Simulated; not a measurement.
# Electron–phonon coupling in Zn

Zinc (Zn) in the hexagonal space group P6₃/mmc; a = 2.620 Å and c = 5.206 Å. Computed with PBE: phonons by linear response on 8 × 8 × 4 wavevectors and couplings interpolated to a 48 × 48 × 20 mesh, at the computed lattice constants.

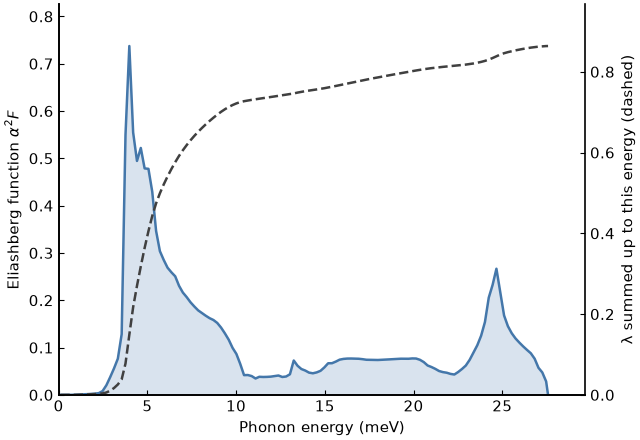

α²F counts the phonons at each energy, weighted by how strongly they scatter electrons at the Fermi level; λ is twice the integral of α²F(ω)/ω. The dashed line ends at λ = 0.86. Phonons under 5.2 meV supply half of it. The logarithmic mean of the phonon energies, weighted by the coupling, is 6.2 meV. With μ* = 0.1 for the Coulomb repulsion the Allen–Dynes formula turns these numbers into a superconducting transition near 4.1 K, an estimate that depends strongly on λ and μ*. The measured transition lies at 0.85 K. Halving the mesh of the coupling within this run changes λ by 2 %, so it is settled no better than that.

Cost of the run (DFPT phonons and electron-phonon coupling, PBE, Zn, 2 atoms, k-mesh 24×24×12, cutoff 420 eV, q-mesh 8×8×4, dense mesh 48×48×20): 6.7 min of wall time on 1 × NVIDIA GB200 (shared by up to 2 runs) with 16 threads of Arm Neoverse V2, shared host.
